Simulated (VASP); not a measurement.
# Ba₂CoS₃: density of states by spin

Ba₂CoS₃ in the orthorhombic space group Pnma; a = 11.955 Å, b = 4.187 Å and c = 12.361 Å. A PBEsol+U calculation by VASP (4 × 10 × 4 k-points). An effective U acts on Co d (3 eV). Moments: Co 2.4 μB, all in one direction. Other orders can lie lower. The curves are smoothed (Gaussian, σ = 0.1 eV). Projections count the spheres around the atoms.

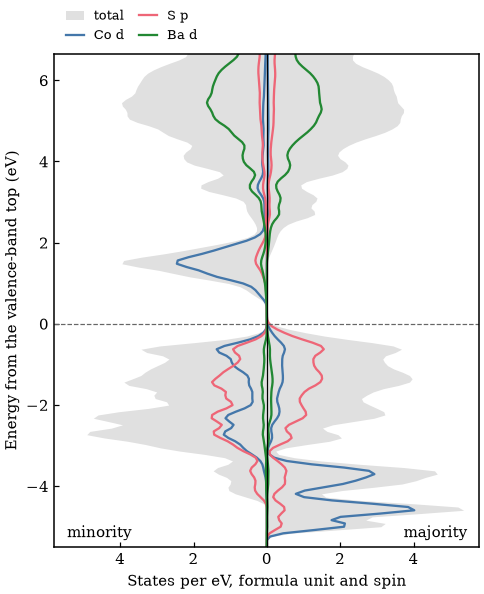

The net spin moment, the surplus of filled majority states, is 3.00 μB per formula unit. The gap is 0.6 eV wide, both spins counted. Averaged over filled and empty states, the Co d states of the two spins are centred at −3.5 and 0.1 eV, an exchange splitting of 3.6 eV, to which U adds.

Whether Ba₂CoS₃ takes this structure at room conditions isn't tested here.

Run time: 34 min on 8 MPI ranks of Intel Xeon 6975P-C (Granite Rapids), shared host (VASP, SCF and DOS, PBEsol+U, spin-polarised, Ba2CoS3, 24 atoms, k-mesh 4×10×4, cutoff 400 eV).
